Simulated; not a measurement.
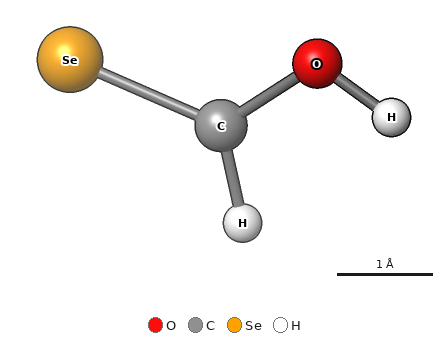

Fig. 1: The structure (ball-and-stick view, seen at a tilt).

**CH2OSe: single-point calculation**

System: CH2OSe.
Method: RKS wB97M-V/def2-TZVPP.

The geometry comes from this level: PBE0-D4/def2-TZVP.

**Output**
```
Functional definition: wB97M-V
  name "wB97M-V"
  cite "Mardirossian & Head-Gordon, J. Chem. Phys. 144, 214110 (2016) doi:10.1063/1.4952647"
  cite "Becke, J. Chem. Phys. 107, 8554 (1997) doi:10.1063/1.475007"
  cite "Vydrov & Van Voorhis, J. Chem. Phys. 133, 244103 (2010) doi:10.1063/1.3521275"
  # Of w^i u^j: cxij and so on, Table III.
  parameter omega = 0.3/bohr
  parameter cx = 0.15
  parameter cx01 = 1.007
  parameter cx10 = 0.259
  parameter css00 = 0.443
  parameter css04 = -1.437
  parameter css10 = -4.535
  parameter css20 = -3.390
  parameter css43 = 4.278
  parameter cos00 = 1.000
  parameter cos10 = 1.358
  parameter cos20 = 2.924
  parameter cos21 = -8.812
  parameter cos60 = -1.390
  parameter cos61 = 9.142
  parameter b = 6.0
  parameter c = 0.01
  gx(w, u) = 1 - cx + cx01*u + cx10*w
  gss(w, u) = css00 + css04*u^4 + css10*w + css20*w^2 + css43*w^4*u^3
  gos(w, u) = cos00 + cos10*w + (cos20 + cos21*u)*w^2 + (cos60 + cos61*u)*w^6
  exchange = spin_sum(e_x_unif_sr(omega)*gx(b97_w, b97_u_x)) + cx*exact_x_sr(omega) + exact_x_lr(omega)
  correlation = spin_sum(e_c_pw_mod_same_spin*gss(b97_w, b97_u_same))
      + integral(e_c_pw_mod_opposite_spin*gos(b97_w_opposite, b97_u_opposite)) + vv10(b, c)
844 factors; their error is unknown
167 factors; integrals over basis functions are off by at most 2.5e-5 eV
mean field evaluation 1: about -68459.8760 eV, gradient 3.4e1 eV
mean field evaluation 2: about -68459.6225 eV, gradient 3.8e1 eV
mean field evaluation 4: about -68461.7781 eV, gradient 1.2e0 eV
mean field evaluation 8: about -68461.7832 eV, gradient 6.3e-2 eV
mean field evaluation 16: about -68462.0220 eV, gradient 6.1e-5 eV
mean field -68462.02196464 eV, -2515.9329019752 hartree, gradient 6.1e-5 eV, S^2 0.000000; 0 other end points of the search recorded, 0 dependent functions left out
reference -68462.02199880 eV, -2515.9329032308 hartree; 25, 25 occupied and 113, 113 virtual orbitals, 844 factors
Total energy: -68462.02199880 eV, -2515.9329032308 hartree
```

This output came from the following input.

**Input**
```yaml
crystal:
  periodic: [false, false, false]
  atoms:
    - {symbol: O, position_ang: [-0.592262, -0.828387, -0.046815]}
    - {symbol: C, position_ang: [0.252243, 0.186898, 0.077325]}
    - {symbol: Se, position_ang: [1.764495, 0.099060, 0.958776]}
    - {symbol: H, position_ang: [-1.359324, -0.563787, -0.570039]}
    - {symbol: H, position_ang: [-0.065150, 1.106217, -0.419247]}
basis:
  gaussian: {orbitals: def2-TZVPP}
hamiltonian: {xc: {name: wB97M-V}}
```

Run as:
```bash
dft run in.yaml --threads 2 --pin off --events-out ev --progress --plain --max-ram 4352MiB
```

**Key numbers**

| quantity | value |
| --- | --- |
| outcome | converged |
| total energy | −68462.0220 eV |
| SCF solution under orbital rotations | stable |
| hardware | 2 threads of Arm Neoverse V2, 23 GiB of memory available, shared host |
| wall time | 5.5 s (CPU time 10 s) |
| peak memory | 0.3 GiB |
